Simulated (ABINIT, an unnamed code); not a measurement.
# CaO2 (I4/mmm): Bethe-Salpeter spectra with ABINIT, part 3 of 3

Aim: the absorption spectrum of CaO2 (I4/mmm) with electron-hole interaction, and what each part of the kernel does.

ABINIT 10.8.3 and the unnamed code; PBEsol and many-body steps on it, plane waves. Known limits of the many-body steps: not at the basis limit; coarse k mesh; bindings not settled in the k mesh.

So far. Step 7 (Beyond Tamm-Dancoff): The lowest state lies at 4.380 eV, 1.405 eV under the direct gap. Step 8 (Dielectric constant by perturbation theory): The field response gives a mean ε∞ of 3.51, which the model screening below takes as its input.

## Step 10: Window without empty bands

Level of this step: Bethe-Salpeter equation on PBEsol with a scissors shift, plane waves, norm-conserving pseudopotentials (ABINIT).

Contents of run.abi:

```
acell 3*1.0 Angstrom
rprim 
  -1.640122151100 1.640122151100 3.357568460000
  1.640122151100 -1.640122151100 3.357568460000
  1.640122151100 1.640122151100 -3.357568460000
ntypat 2
znucl 20 8
natom 3
typat 1 2 2
xred 
  0.500000000000 0.500000000000 0.000000000000
  0.887950980000 0.887950980000 0.000000000000
  0.112049020000 0.112049020000 0.000000000000
pp_dirpath "pseudos"
pseudos "Ca.upf, O.upf"
ecut 36
ngkpt 4 4 4
nshiftk 1
shiftk 0 0 0
kptopt 1
chksymbreak 0
istwfk *1
occopt 1
irdwfk 1
optdriver 99
bs_calctype 1
mbpt_sciss 2.849 eV
bs_loband 10
nband 11
bs_exchange_term 1
bs_coulomb_term 11
bs_coupling 0
bs_algorithm 1
bs_freq_mesh 0 9 0.05 eV
zcut 0.15 eV
ecuteps 3.6
ecutwfn 18
inclvkb 2
irdscr 1
indata_prefix "in"
outdata_prefix "out"
tmpdata_prefix "tmp"
```

Launch:

```
$ OMP_NUM_THREADS=1 mpirun -n 4 abinit run.abi > log
```

Numbers of over 12 decimals in the logs are rounded to 6 here.

The program printed:

```text
.Version 10.8.3 of ABINIT. v10.8.2 released Aug 2026.

 Symmetries : space group I4/m m m (#139); Bravais tI (body-center tetrag.)
================================================================================
 Values of the parameters that define the memory need of the present run
     intxc =       0    ionmov =       0      iscf =       7    lmnmax =       6
     lnmax =       6     mgfft =      30  mpssoang =       3    mqgrid =    3001
     natom =       3  nloc_mem =       1    nspden =       1   nspinor =       1
    nsppol =       1      nsym =      16    n1xccc =    2501    ntypat =       2
    occopt =       1   xclevel =       2
-    mband =          11        mffmem =           1         mkmem =           4
       mpw =         904          nfft =       27000          nkpt =          13
================================================================================
  Rough estimation (10% accuracy) of disk space for files :
================================================================================

--------------------------------------------------------------------------------
------------- Echo of variables that govern the present computation ------------
--------------------------------------------------------------------------------
 -outvars: echo values of preprocessed input variables --------
            acell      1.8897261259E+00  1.8897261259E+00  1.8897261259E+00 Bohr

     bs_algorithm           1
     bs_freq_mesh      0.00000000E+00  3.30743900E-01  1.83746611E-03 Hartree
        bs_loband          10
      chksymbreak           0
             ecut      1.80000000E+01 Hartree
          ecuteps      3.60000000E+00 Hartree
          ecutwfn      1.80000000E+01 Hartree
-          fftalg         312
           irdscr           1
[...]
- 20.00000  10.00000  180301                  znucl, zion, pspdat
12 -116133 2 -1 1746                          pspcod,pspxc,lmax,lloc,mmax
     nproj     2     2     2
  pspatm : epsatm=   12.46101000
         --- l  ekb(1:nproj) -->
[...]
pspatm: atomic psp has been read  and splines computed

- O Generated using ONCVPSP code by D. R. Hamann
-  8.00000   6.00000  180301                  znucl, zion, pspdat
12 -116133 2 -1 936                           pspcod,pspxc,lmax,lloc,mmax
     nproj     2     2     1
  pspatm : epsatm=    6.22910120
         --- l  ekb(1:nproj) -->
             0    6.050032    0.820363
             1   -4.739617   -1.153841
             2   -1.335834
 pspatm: atomic psp has been read  and splines computed

   5.48222673E+02                                ecore*ucvol(ha*bohr**3)
--------------------------------------------------------------------------------

 ==== K-mesh for the wavefunctions ====
 Number of points in the irreducible wedge :    13
 Reduced coordinates and weights :

     1)     0.00000000E+00  0.00000000E+00  0.00000000E+00       0.01563
     2)     2.50000000E-01  0.00000000E+00  0.00000000E+00       0.12500
     3)     5.00000000E-01  0.00000000E+00  0.00000000E+00       0.06250
[...]
Together with 16 symmetry operations and time-reversal symmetry
 yields    64 points in the full Brillouin Zone.

 ==== Q-mesh for the screening function ====
 Number of points in the irreducible wedge :    13
 Reduced coordinates and weights :

[...]
12)    -2.50000000E-01 -2.50000000E-01  2.50000000E-01       0.03125
    13)     5.00000000E-01  5.00000000E-01  5.00000000E-01       0.01563

 Together with 16 symmetry operations and time-reversal symmetry
 yields    64 points in the full Brillouin Zone.

--- !ERROR
message: |
    BSp%nbnds cannot be smaller than homo
    while BSp%nbnds = 11 and Dtset%nelect =    22.00

--- !ERROR
message: |
    BSp%nbnds cannot be smaller than homo
    while BSp%nbnds = 11 and Dtset%nelect =    22.00

--- from the log ---
BSp%nbnds cannot be smaller than homo
    while BSp%nbnds = 11 and Dtset%nelect =    22.00
```

The run stopped with an error.

The program's words: BSp%nbnds cannot be smaller than homo while BSp%nbnds = 11 and Dtset%nelect =    22.00

The fault put into this input: window without empty bands.

## Step 11: The runs together

```
                       run   mesh  transitions  broadening (eV)  direct gap (eV)  lowest state (eV)  binding (eV)  mesh cell's term (eV)  tallest peak (eV)  height
                  excitons  4×4×4         2240             0.15            5.785              4.325         1.460                  0.934               8.60    5.03
triplet (no exchange term)  4×4×4          384             0.15            5.785              3.918         1.867                  0.934                  -       -
       beyond Tamm-Dancoff  4×4×4          384             0.15            5.785              4.380         1.405                  0.934               7.80    3.07
           model screening  4×4×4         2240             0.15            5.785                  -             -                  0.882               8.90    5.86
```

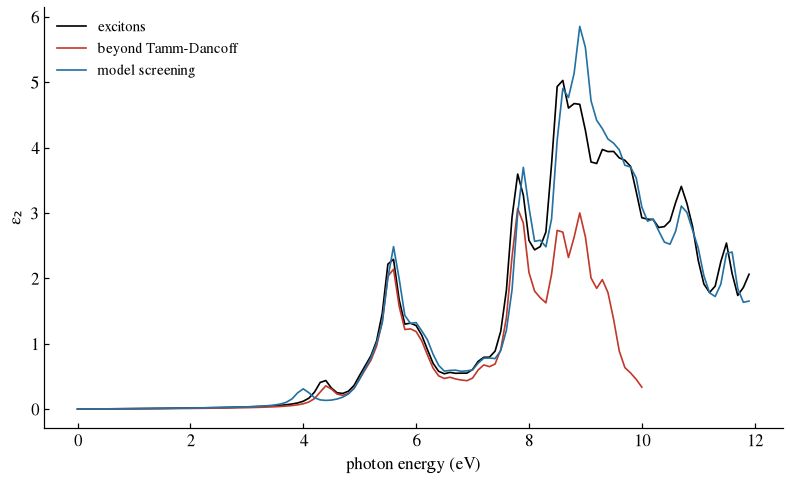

The spectra of the runs.

## Step 12: Results

| Quantity | Value |
| --- | --- |
| excitons | lowest state 4.325 eV (not settled in the k mesh) |
| triplet (no exchange term) | lowest state 3.918 eV (not settled in the k mesh) |
| beyond Tamm-Dancoff | lowest state 4.380 eV (not settled in the k mesh) |
| model screening | tallest peak 8.9 eV |

On the 4×4×4 mesh the lowest exciton lies at 4.325 eV, 1.460 eV below the direct gap; one cell of the mesh carries a screened Coulomb term of 0.93 eV by a cubic estimate, rough for this lattice, so this binding is not shown settled. Triplet (no exchange term), against «excitons (4×4×4)»: the lowest state moves by −0.407 eV (keys changed: bs_loband, nband, bs_exchange_term and bs_freq_mesh). Triplets are dark. Beyond Tamm-Dancoff, against «excitons (4×4×4)»: the lowest state moves by +0.055 eV (keys changed: bs_loband, nband, bs_coupling and bs_freq_mesh). Model screening, against «excitons (4×4×4)»: the tallest peak goes from 8.60 eV to 8.90 eV (keys changed: bs_coulomb_term, bs_algorithm, irdscr, mdf_epsinf, irdden, bs_haydock_niter and bs_haydock_tol). For «beyond Tamm-Dancoff» the program prints the energy to 0.01 eV alone, so further digits and smaller shifts mean nothing. A rigid shift treats all transitions alike. In the G0W0 table the openings from the upper filled bands to the empty bands at the same k run from +2.85 to +3.68 eV (median +3.07), where the shift is +2.85 eV, so peaks stand off by such differences. Lines within a few meV of each other can be one level split by numerical noise, or distinct levels. Screening is static and electronic alone, and only transitions inside the band window count. The 4×4×4 mesh is coarse for this cell, which bears on the long-range parts of exchange and screening.

[Paths, hosts, dates, memory and timing lines, banners, echoed tables and standing remarks are left out of the program output.]

[Logs are printed without paths, hosts, clocks, repeated set-up lines and the standing remarks that a program may print on its own settings, such as how far it seeks lower states.]

[Runs of the session that timed out or met a known fault of the program may be left out.]

[Hosts, paths, dates, database ids (printed as entryN), source tags and the programs' standing remarks are cut or masked in the printed files.]

[G0W0 gaps are taken among the corrected bands and points alone; a level outside them can change the order at an edge.]

[Where the unnamed code stands beside ABINIT at settings called matched, ABINIT's density can come from a denser mesh and the files from another edition; pairs whose starting gaps differed by over 0.03 eV were left out, so agreement reads better than it is.]
